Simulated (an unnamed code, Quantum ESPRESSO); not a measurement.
# MgO (P6_3/mmc): modes at Γ and the response to a field, part 2 of 3

Which modes does MgO (P6_3/mmc) have at the zone centre?

Quantum ESPRESSO 7.5; DFT PBEsol, scalar-relativistic, plane waves, PseudoDojo norm-conserving pseudopotentials.

So far. Step 2 (A first look): A gap of 3.3 eV opens on this mesh, so the crystal is taken as an insulator; the start stands at -0.14 GPa. Step 4 (Self-consistent run for the response): The cell stands at -0.018 GPa, close enough for phonons. The relaxed cell has a = 3.482, c = 4.184 Å (conventional setting).

## Step 5: Linear response at Γ

At q = 0 one unit cell holds all displacements; symmetry groups them into irreducible representations that are solved one by one. The response to a field gives ε∞ and the Born charges, which polar modes need.

Contents of ph.in:

```
phonons
 &inputph
    prefix='x',
    outdir='./tmp',
    fildyn='g.dyn',
    tr2_ph=1.0d-18,
    epsil=.true.,
 /
0.000000000 0.000000000 0.000000000
```

Launch:

```console
> OMP_NUM_THREADS=1 mpirun -n 4 ph.x -nk 4 -in ph.in > ph.out
```

Log:

```text
[banners, grids, parts of the stress and lines that vanish by symmetry left out]
[banner, memory and clock lines left out]
Program PHONON v.7.5

     ./tmp/x.save/

     IMPORTANT: XC functional enforced from input :
     Exchange-correlation= PBESOL
                           (   1   4  10   8   0   0   0)
     Any further DFT definition will be discarded
     Please, verify this is what you really want

     G-vector sticks info

     Check: negative core charge=   -0.000002
     Reading collected, re-writing distributed wavefunctions in ./tmp/

     Number and degeneracy of irreps per q-point
       N         xq(1)         xq(2)         xq(3)   N irreps
       1   0.000000000   0.000000000   0.000000000       8
        1   1   2   2   1   1   2   2

     Calculation of q =    0.0000000   0.0000000   0.0000000

     phonons

     bravais-lattice index     =            0
     lattice parameter (alat)  =       6.5802  a.u.
     unit-cell volume          =     296.4599 (a.u.)^3
     number of atoms/cell      =            4
     number of atomic types    =            2
     kinetic-energy cut-off    =      76.0000  Ry
     charge density cut-off    =     304.0000  Ry
     convergence threshold     =      1.0E-18
     beta                      =       0.7000
     number of iterations used =            4
     Exchange-correlation= PBESOL
                           (   1   4  10   8   0   0   0)

     celldm(1)=    6.58023  celldm(2)=    0.00000  celldm(3)=    0.00000
     celldm(4)=    0.00000  celldm(5)=    0.00000  celldm(6)=    0.00000

     crystal axes: (cart. coord. in units of alat)
               a(1) = (  1.0000  0.0000  0.0000 )
               a(2) = ( -0.5000  0.8660  0.0000 )
               a(3) = (  0.0000  0.0000  1.2015 )

     reciprocal axes: (cart. coord. in units 2 pi/alat)
               b(1) = (  1.0000  0.5774 -0.0000 )
               b(2) = (  0.0000  1.1547  0.0000 )
               b(3) = (  0.0000 -0.0000  0.8323 )

     Atoms inside the unit cell:

     Cartesian axes

     site n.  atom      mass           positions (alat units)
        1  Mg     24.3050   tau(    1) = (    0.50000    0.28868    0.90110  )
        2  Mg     24.3050   tau(    2) = (   -0.00000    0.57735    0.30037  )
        3  O      15.9990   tau(    3) = (    0.50000    0.28868    0.30037  )
        4  O      15.9990   tau(    4) = (   -0.00000    0.57735    0.90110  )

     Computing dynamical matrix for
                    q = (   0.0000000   0.0000000   0.0000000 )

     25 Sym.Ops. (with q -> -q+G )

     G cutoff =  333.4235  (  26587 G-vectors)     FFT grid: ( 40, 40, 48)
     number of k points=    28
                       cart. coord. in units 2pi/alat
        k(    1) = (   0.0000000   0.0000000   0.0000000), wk =   0.0092593
        k(    2) = (   0.0000000   0.0000000   0.1387193), wk =   0.0185185
        k(    3) = (   0.0000000   0.0000000   0.2774386), wk =   0.0185185
        [... further k-points left out ...]

     PseudoPot. # 1 for Mg read from file:
     ./pseudo/Mg.upf
     Pseudo is Norm-conserving, Zval = 10.0
     Using radial grid of 1510 points,  4 beta functions with:
                l(1) =   0
                l(2) =   0
                l(3) =   1
                l(4) =   1

     PseudoPot. # 2 for O  read from file:
     ./pseudo/O.upf
     Pseudo is Norm-conserving + core correction, Zval =  6.0
     Using radial grid of  936 points,  5 beta functions with:
                l(1) =   0
                l(2) =   0
                l(3) =   1
                l(4) =   1
                l(5) =   2

     Mode symmetry, D_6h(6/mmm) point group:

     Electric field:
     Dielectric constant
     Born effective charges as d Force / d E

     Atomic displacements:
     There are    8 irreducible representations

     Representation     1      1 modes -  To be done

     Representation     2      1 modes -  To be done

     Representation     3      2 modes -  To be done

     Representation     4      2 modes -  To be done

     Representation     5      1 modes -  To be done

     Representation     6      1 modes -  To be done

     Representation     7      2 modes -  To be done

     Representation     8      2 modes -  To be done

     Alpha used in Ewald sum =   2.8000

     Electric Fields Calculation

      thresh= 1.000E-02 alpha_mix =  0.700 |ddv_scf|^2 =  2.238E-08

      thresh= 1.496E-05 alpha_mix =  0.700 |ddv_scf|^2 =  7.425E-10

      thresh= 2.725E-06 alpha_mix =  0.700 |ddv_scf|^2 =  5.313E-11

      thresh= 7.289E-07 alpha_mix =  0.700 |ddv_scf|^2 =  8.375E-13

      thresh= 9.152E-08 alpha_mix =  0.700 |ddv_scf|^2 =  2.424E-15

      thresh= 4.923E-09 alpha_mix =  0.700 |ddv_scf|^2 =  5.032E-17

      thresh= 7.093E-10 alpha_mix =  0.700 |ddv_scf|^2 =  1.665E-18

      thresh= 1.290E-10 alpha_mix =  0.700 |ddv_scf|^2 =  2.704E-20

     End of electric fields calculation

          Dielectric constant in cartesian axis

          (       3.030458995       0.000000000       0.000000000 )
          (       0.000000000       3.030458995       0.000000000 )
          (       0.000000000      -0.000000000       3.048370067 )

          Effective charges (d Force / dE) in cartesian axis without acoustic sum rule applied (asr)

           atom    1  Mg    Mean Z*:        1.85769
      Ex  (        1.77869       -0.00000        0.00000 )
      Ey  (       -0.00000        1.77869        0.00000 )
      Ez  (        0.00000       -0.00000        2.01569 )
           atom    2  Mg    Mean Z*:        1.85769
      Ex  (        1.77869       -0.00000        0.00000 )
      Ey  (       -0.00000        1.77869        0.00000 )
      Ez  (        0.00000        0.00000        2.01569 )
           atom    3  O     Mean Z*:       -1.85671
      Ex  (       -1.77811       -0.00000        0.00000 )
      Ey  (       -0.00000       -1.77811       -0.00000 )
      Ez  (        0.00000        0.00000       -2.01391 )
           atom    4  O     Mean Z*:       -1.85671
      Ex  (       -1.77811       -0.00000        0.00000 )
      Ey  (       -0.00000       -1.77811        0.00000 )
      Ez  (        0.00000        0.00000       -2.01391 )

          Effective charges Sum: Mean:        0.00196
              0.00116       -0.00000        0.00000
             -0.00000        0.00116        0.00000
              0.00000        0.00000        0.00356

          Effective charges (d Force / dE) in cartesian axis with asr applied:
           atom    1  Mg    Mean Z*:        1.85720
      E*x (        1.77840       -0.00000        0.00000 )
      E*y (       -0.00000        1.77840        0.00000 )
      E*z (       -0.00000       -0.00000        2.01480 )
           atom    2  Mg    Mean Z*:        1.85720
      E*x (        1.77840       -0.00000        0.00000 )
      E*y (       -0.00000        1.77840        0.00000 )
      E*z (       -0.00000       -0.00000        2.01480 )
           atom    3  O     Mean Z*:       -1.85720
      E*x (       -1.77840        0.00000        0.00000 )
      E*y (        0.00000       -1.77840       -0.00000 )
      E*z (        0.00000        0.00000       -2.01480 )
           atom    4  O     Mean Z*:       -1.85720
      E*x (       -1.77840        0.00000        0.00000 )
      E*y (        0.00000       -1.77840       -0.00000 )
      E*z (        0.00000        0.00000       -2.01480 )

     Representation #   1 mode #   1

     Self-consistent Calculation

      thresh= 1.000E-02 alpha_mix =  0.700 |ddv_scf|^2 =  4.197E-05

      thresh= 6.478E-04 alpha_mix =  0.700 |ddv_scf|^2 =  5.310E-06

      thresh= 2.304E-04 alpha_mix =  0.700 |ddv_scf|^2 =  8.228E-09

      thresh= 9.071E-06 alpha_mix =  0.700 |ddv_scf|^2 =  2.313E-10

      thresh= 1.521E-06 alpha_mix =  0.700 |ddv_scf|^2 =  6.079E-12

      thresh= 2.466E-07 alpha_mix =  0.700 |ddv_scf|^2 =  1.071E-14

[...]
End of self-consistent calculation

     Convergence has been achieved

     Representation #   2 mode #   2

     Self-consistent Calculation

[...]
End of self-consistent calculation

     Convergence has been achieved

     Representation #   3 modes #   3   4

     Self-consistent Calculation

[...]
End of self-consistent calculation

     Convergence has been achieved

     Representation #   4 modes #   5   6

     Self-consistent Calculation

[...]
End of self-consistent calculation

     Convergence has been achieved

     Representation #   5 mode #   7

     Self-consistent Calculation

[...]
End of self-consistent calculation

     Convergence has been achieved

     Representation #   6 mode #   8

     Self-consistent Calculation

[...]
End of self-consistent calculation

     Convergence has been achieved

     Representation #   7 modes #   9  10

     Self-consistent Calculation

[...]
End of self-consistent calculation

     Convergence has been achieved

     Representation #   8 modes #  11  12

     Self-consistent Calculation

[...]
thresh= 1.638E-04 alpha_mix =  0.700 |ddv_scf|^2 =  1.203E-08

      thresh= 1.097E-05 alpha_mix =  0.700 |ddv_scf|^2 =  2.566E-10

      thresh= 1.602E-06 alpha_mix =  0.700 |ddv_scf|^2 =  1.655E-11

      thresh= 4.068E-07 alpha_mix =  0.700 |ddv_scf|^2 =  8.344E-14

      thresh= 2.889E-08 alpha_mix =  0.700 |ddv_scf|^2 =  4.439E-16

      thresh= 2.107E-09 alpha_mix =  0.700 |ddv_scf|^2 =  3.144E-17

      thresh= 5.607E-10 alpha_mix =  0.700 |ddv_scf|^2 =  1.329E-19

     End of self-consistent calculation

     Convergence has been achieved

     Number of q in the star =    1
     List of q in the star:
          1   0.000000000   0.000000000   0.000000000

          Dielectric constant in cartesian axis

          (       3.030458995       0.000000000       0.000000000 )
          (       0.000000000       3.030458995       0.000000000 )
          (       0.000000000      -0.000000000       3.048370067 )

          Effective charges (d Force / dE) in cartesian axis without acoustic sum rule applied (asr)

           atom    1  Mg    Mean Z*:        1.85769
      Ex  (        1.77869       -0.00000        0.00000 )
      Ey  (       -0.00000        1.77869        0.00000 )
      Ez  (        0.00000       -0.00000        2.01569 )
           atom    2  Mg    Mean Z*:        1.85769
      Ex  (        1.77869       -0.00000        0.00000 )
      Ey  (       -0.00000        1.77869        0.00000 )
      Ez  (        0.00000        0.00000        2.01569 )
           atom    3  O     Mean Z*:       -1.85671
      Ex  (       -1.77811       -0.00000        0.00000 )
      Ey  (       -0.00000       -1.77811       -0.00000 )
      Ez  (        0.00000        0.00000       -2.01391 )
           atom    4  O     Mean Z*:       -1.85671
      Ex  (       -1.77811       -0.00000        0.00000 )
      Ey  (       -0.00000       -1.77811        0.00000 )
      Ez  (        0.00000        0.00000       -2.01391 )

          Effective charges Sum: Mean:        0.00196
              0.00116       -0.00000        0.00000
             -0.00000        0.00116        0.00000
              0.00000        0.00000        0.00356

          Effective charges (d Force / dE) in cartesian axis with asr applied:
           atom    1  Mg    Mean Z*:        1.85720
      E*x (        1.77840       -0.00000        0.00000 )
      E*y (       -0.00000        1.77840        0.00000 )
      E*z (       -0.00000       -0.00000        2.01480 )
           atom    2  Mg    Mean Z*:        1.85720
      E*x (        1.77840       -0.00000        0.00000 )
      E*y (       -0.00000        1.77840        0.00000 )
      E*z (       -0.00000       -0.00000        2.01480 )
           atom    3  O     Mean Z*:       -1.85720
      E*x (       -1.77840        0.00000        0.00000 )
      E*y (        0.00000       -1.77840       -0.00000 )
      E*z (        0.00000        0.00000       -2.01480 )
           atom    4  O     Mean Z*:       -1.85720
      E*x (       -1.77840        0.00000        0.00000 )
      E*y (        0.00000       -1.77840       -0.00000 )
      E*z (        0.00000        0.00000       -2.01480 )

     Diagonalizing the dynamical matrix

     q = (    0.000000000   0.000000000   0.000000000 )

 **************************************************************************
     freq (    1) =      -1.086969 [THz] =     -36.257383 [cm-1]
     freq (    2) =      -1.086969 [THz] =     -36.257383 [cm-1]
     freq (    3) =       1.448334 [THz] =      48.311219 [cm-1]
     freq (    4) =       8.605675 [THz] =     287.054414 [cm-1]
     freq (    5) =       8.605675 [THz] =     287.054414 [cm-1]
     freq (    6) =      11.445906 [THz] =     381.794325 [cm-1]
     freq (    7) =      12.409101 [THz] =     413.923042 [cm-1]
     freq (    8) =      14.917244 [THz] =     497.585689 [cm-1]
     freq (    9) =      14.917244 [THz] =     497.585689 [cm-1]
     freq (   10) =      15.196607 [THz] =     506.904242 [cm-1]
     freq (   11) =      15.196607 [THz] =     506.904242 [cm-1]
     freq (   12) =      16.175635 [THz] =     539.561102 [cm-1]
 **************************************************************************

     Mode symmetry, D_6h(6/mmm) point group:

     freq (   1-   2) =        -36.3  [cm-1]   --> E_1u            I
     freq (   3-   3) =         48.3  [cm-1]   --> A_2u            I
     freq (   4-   5) =        287.1  [cm-1]   --> E_2g            R
     freq (   6-   6) =        381.8  [cm-1]   --> A_2u            I
     freq (   7-   7) =        413.9  [cm-1]   --> B_1g
     freq (   8-   9) =        497.6  [cm-1]   --> E_1u            I
     freq (  10-  11) =        506.9  [cm-1]   --> E_2g            R
     freq (  12-  12) =        539.6  [cm-1]   --> B_1g
```

This step gave:

```yaml
miss_of_the_charge_sum_rule: 0.003560 e
largest_acoustic_frequency_at_the_zone_centre_before_the_sum_rule: 48.31 cm⁻¹
highest_optical_zone_centre_mode_no_lo_to_term: 539.6 cm⁻¹
lowest_optical_zone_centre_mode: 287.1 cm⁻¹
mean_high_frequency_dielectric_constant: 3.036
largest_born_charge_in_size_third_of_the_trace: 1.858 e
```

Optical modes; normalised displacements of the dynamical-matrix file. The modes at Γ (shares of kinetic energy by element, %):

```csv
mode,frequency (cm⁻¹),symmetry,Mg %,O %
1,287.1,E2g,74,26
2,287.1,E2g,74,26
3,381.8,A2u,40,60
4,413.9,B1g,99,1
5,497.6,E1u,39,61
6,497.6,E1u,39,61
7,506.9,E2g,26,74
8,506.9,E2g,26,74
9,539.6,B1g,1,99
```

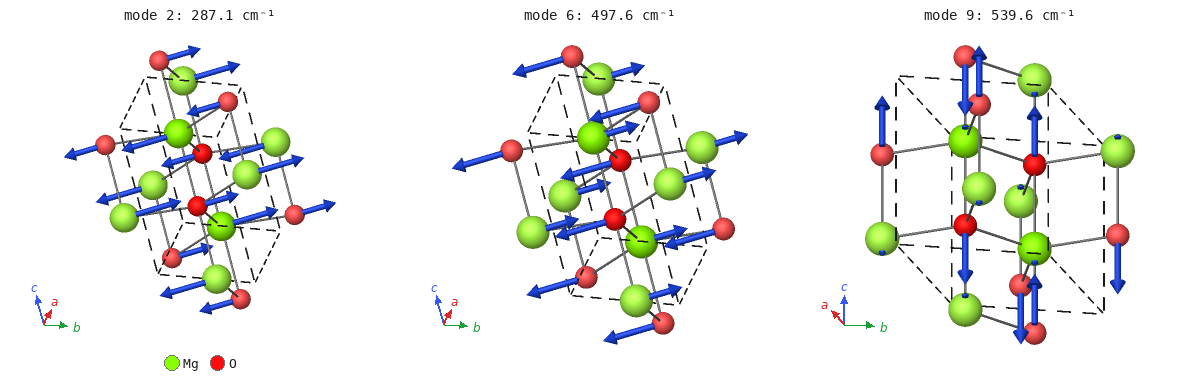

Displacement patterns of modes 2, 6 and 9 at Γ; arrows are exaggerated. Some periodic images of atoms are drawn too.

Born charge (rows field, columns displacement), before the sum rule (e), principal values of the symmetric part by kind of site:

```csv
atom,atoms with these values,low,middle,high,mean
Mg1,2,1.78,1.78,2.02,1.86
O3,2,-2.01,-1.78,-1.78,-1.86
```

In full for O3:

```
-1.78  0.00  0.00
 0.00 -1.78  0.00
 0.00  0.00 -2.01
```

High-frequency dielectric tensor:

```
3.03 0.00 0.00
0.00 3.03 0.00
0.00 0.00 3.05
```

The acoustic modes at Γ come out as far as 48.3 cm⁻¹ from zero, where they should vanish, a sizeable error of basis and grid or of the response kernel of this functional; the Born charges miss their sum rule by 0.0036 e, which is good.

## Step 6: Zone-centre analysis

A rigid shift of the crystal must cost nothing, but grids and finite bases break this; the acoustic sum rule is imposed before the matrix is diagonalised again. With Born charges the intensities follow, and the static dielectric tensor.

Contents of dynmat.in:

```
 &input
    fildyn='g.dyn',
    asr='simple',
    lperm=.true.,
 /
```

Launch:

```console
> dynmat.x -in dynmat.in > dynmat.out
```

Log:

```text
[banner, memory and clock lines left out]
Program DYNMAT v.7.5

     Reading Dynamical Matrix from file g.dyn
     ...Force constants read
     ...epsilon and Z* read
     A direction for q was not specified:TO-LO splitting will be absent

     Polarizability (A^3 units)
     multiply by 0.595660 for Clausius-Mossotti correction
         7.098290    0.000000    0.000000
         0.000000    7.098290   -0.000000
         0.000000    0.000000    7.160906

     IR activities are in (D/A)^2/amu units

# mode   [cm-1]    [THz]      IR
    1     -0.00   -0.0000    0.0000
    2      0.00    0.0000    0.0000
    3      0.00    0.0000    0.0000
    4    289.88    8.6903    0.0000
    5    289.88    8.6903    0.0000
    6    379.29   11.3708   19.4143
    7    410.08   12.2938    0.0000
    8    498.39   14.9414   15.1258
    9    498.39   14.9414   15.1258
   10    507.39   15.2111    0.0000
   11    507.39   15.2111    0.0000
   12    538.57   16.1459    0.0000

Electronic dielectric permittivity tensor (relative, adimensional)
         3.030459    0.000000    0.000000
         0.000000    3.030459   -0.000000
         0.000000    0.000000    3.048370

 ... with zone-center polar mode contributions
         5.986829    0.000000    0.000000
         0.000000    5.986829   -0.000000
         0.000000   -0.000000    9.600236

1 [cm-1]
[end of the log left out, with the tail of the file of modes that dynmat.x writes under the same name]
```

This step gave:

```
highest optical zone-centre mode (no LO-TO term) : 538.6 cm⁻¹
lowest optical zone-centre mode                  : 289.9 cm⁻¹
mean static dielectric constant                  : 7.191
```

Zone-centre frequencies as printed; negative means imaginary. Modes:

```csv
mode,frequency (cm⁻¹)
1,0
2,0
3,0
4,289.9
5,289.9
6,379.3
7,410.1
8,498.4
9,498.4
10,507.4
11,507.4
12,538.6
```

Degenerate modes summed, no LO-TO term. Lines of the infrared spectrum (strongest = 100):

```csv
position (cm⁻¹),lines merged,label,"IR intensity, relative"
290,2,E2g,0.0
379,1,A2u,64
410,1,B1g,0.0
498,2,E1u,100
507,2,E2g,0.0
539,1,B1g,0.0
```

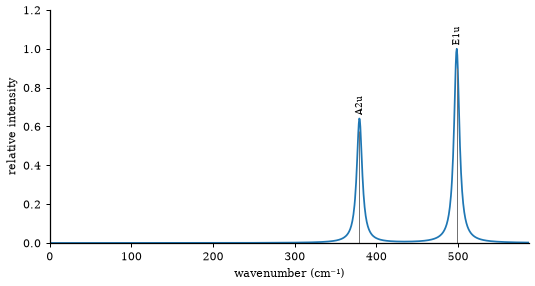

The infrared spectrum, broadened with Lorentzians of width 8 cm⁻¹; bars mark the lines.

Static dielectric tensor (ions relaxed, fixed cell):

```
5.99 0.00 0.00
0.00 5.99 0.00
0.00 0.00 9.60
```

The rule also moves an optical mode by 3.8 cm⁻¹.

## Step 7: Sum rules set otherwise: a sum rule for molecules or wires on a crystal

This rule also removes rotations, which suits molecules and not a crystal; it is tried to see the harm.

Contents of dynmat.in:

```
 &input
    fildyn='g.dyn',
    asr='zero-dim',
    lperm=.true.,
 /
```

Launch:

```console
> dynmat.x -in dynmat.in > dynmat.out
```

Log:

```text
[banner, memory and clock lines left out]
Program DYNMAT v.7.5

     Reading Dynamical Matrix from file g.dyn
     ...Force constants read
     ...epsilon and Z* read
     Acoustic Sum Rule: || Z*(ASR) - Z*(orig)|| =    1.958976E-03
     Acoustic Sum Rule: ||dyn(ASR) - dyn(orig)||=    4.614233E-01
     A direction for q was not specified:TO-LO splitting will be absent

     Polarizability (A^3 units)
     multiply by 0.595660 for Clausius-Mossotti correction
         7.098290    0.000000    0.000000
         0.000000    7.098290   -0.000000
         0.000000    0.000000    7.160906

     IR activities are in (D/A)^2/amu units

# mode   [cm-1]    [THz]      IR
    1     -0.00   -0.0000    0.0000
    2     -0.00   -0.0000    0.0000
    3     -0.00   -0.0000    0.0000
    4      0.00    0.0000    0.0000
    5      0.00    0.0000    0.0000
    6      0.00    0.0000    0.0000
    7    367.58   11.0199    0.0000
    8    382.50   11.4670   19.4143
    9    494.36   14.8204    0.0000
   10    497.02   14.9003   15.1258
   11    497.02   14.9003   15.1258
   12    517.90   15.5262    0.0000

Electronic dielectric permittivity tensor (relative, adimensional)
         3.030459    0.000000    0.000000
         0.000000    3.030459   -0.000000
         0.000000    0.000000    3.048370

 ... with zone-center polar mode contributions
         6.003189    0.000000    0.000000
         0.000000    6.003189    0.000000
         0.000000    0.000000    9.490720

[end of the log left out, with the tail of the file of modes that dynmat.x writes under the same name]
```

The run ended normally, but on settings that are not sound.

The fault: a sum rule for molecules or wires on a crystal; 3 optical modes are projected out to zero frequency, as if they were rotations.

For a crystal the rule has to be 'simple' or 'crystal'.

Zone-centre frequencies as printed; negative means imaginary. Modes:

```csv
mode,frequency (cm⁻¹)
1,0
2,0
3,0
4,0
5,0
6,0
7,367.6
8,382.5
9,494.4
10,497
11,497
12,517.9
```

(Part 2 of 3 ends here.)

[Host names and launcher messages were left out of these logs when they were recorded.]

[Logs are printed without paths, hosts, clocks, repeated set-up lines and the standing remarks that a program may print on its own settings, such as how far it seeks lower states.]

[Hosts, paths, dates, database ids (printed as entryN), source tags and the programs' standing remarks are cut or masked in the printed files.]
